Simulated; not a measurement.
**H₂O₂ (triplet): inputs that go wrong at distance O1–H3 along a hydrogen transfer = 1.440 Å**

1 input is run for H₂O₂ (triplet) as typed; the log has to tell whether the result can be used and what must change.

The runs use an electronic-structure code, Gaussian basis; the settings change from run to run.

**1. The system**

The geometry derives from fragments relaxed apart (PBE0/def2-TZVP) and kept rigid, so it is no stationary point. A hydrogen atom is moved between rigid fragments.

4 atoms, charge 0, spin multiplicity 3.

Atoms are counted from 1 here; the program's logs count them from 0.

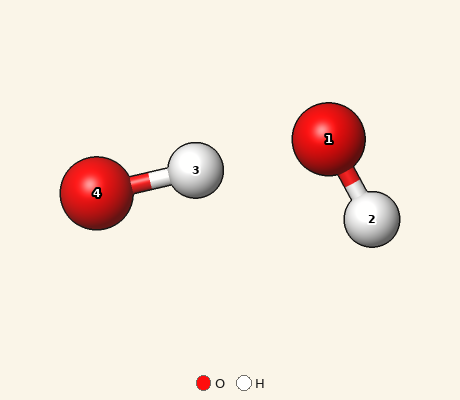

The geometry (oxygen red, hydrogen white); atoms are numbered from 1 in the order of the file.

Coordinates:

```xyz
4
charge 0, multiplicity 3
O    -1.2159   -0.0275    0.0000
H    -1.4652    0.8991    0.0000
H     0.2241   -0.0275    0.0000
O     1.2941   -0.0275    0.0000
```

**2. Input 1**

in.yaml

```yaml
crystal:
  periodic: [false, false, false]
  atoms:
    - {symbol: O, position_ang: [-1.215906, -0.027457, 0.000000]}
    - {symbol: H, position_ang: [-1.465215, 0.899119, 0.000000]}
    - {symbol: H, position_ang: [0.224094, -0.027457, 0.000000]}
    - {symbol: O, position_ang: [1.294094, -0.027457, 0.000000]}
basis:
  gaussian: {orbitals: STO-3G}
magnetization: {spin_polarized: false, initial_magnetization: 2}
correlation: {method: sc_nevpt2, electrons: valence, active_space: {window: {electrons: 2, orbitals: 200}}}
scf: {lower_state_search: off}
```

Launch:

```console
$ dft run in.yaml --threads 1 --pin off --events-out ev --progress --plain --max-ram 2393MiB
```

Output:

```text
Functional definition: HF
  name "HF"
  cite "Fock, Z. Phys. 61, 126 (1930) doi:10.1007/BF01340294"
  parent pbe
  exchange = exact_x
  correlation = 0
these checks for a lower state are left out or cut short: stability, starts, cluster_reference, orbital_swaps, neighbouring_geometries, increment
157 factors; integrals over basis functions are off by at most 1.3e-5 eV
mean field evaluation 1: about -4039.6568 eV, gradient 2.9e1 eV
mean field evaluation 2: about -4039.7072 eV, gradient 2.9e1 eV
mean field evaluation 4: about -4040.6837 eV, gradient 2.4e1 eV
mean field evaluation 8: about -4042.6972 eV, gradient 7.1e0 eV
mean field evaluation 16: about -4041.7404 eV, gradient 3.0e1 eV
mean field -4046.71584039 eV, -148.7140641719 hartree, gradient 4.2e-6 eV, S^2 2.000000; 0 other end points of the search recorded, 0 dependent functions left out
reference -4046.71584039 eV, -148.7140641719 hartree; 10, 8 occupied and 2, 4 virtual orbitals, 157 factors
Error: 2 electrons in 200 orbitals form no window around the highest filled level of the reference
```

It took 0.06 s on 1 thread of Arm Neoverse V2, shared host.

**Diagnosis.** The run stopped with an error. The active window can't be built from these electrons and orbitals. Fix: choose counts that fit the spin, the electrons and the basis.

**3. How the runs ended**

| input | level | ended | cause | time |
| --- | --- | --- | --- | --- |
| 1 | NEVPT2(2,200)/STO-3G | stopped by an error | the active window can't be built from these electrons and orbitals | 0.06 s |

1 stopped by an error.
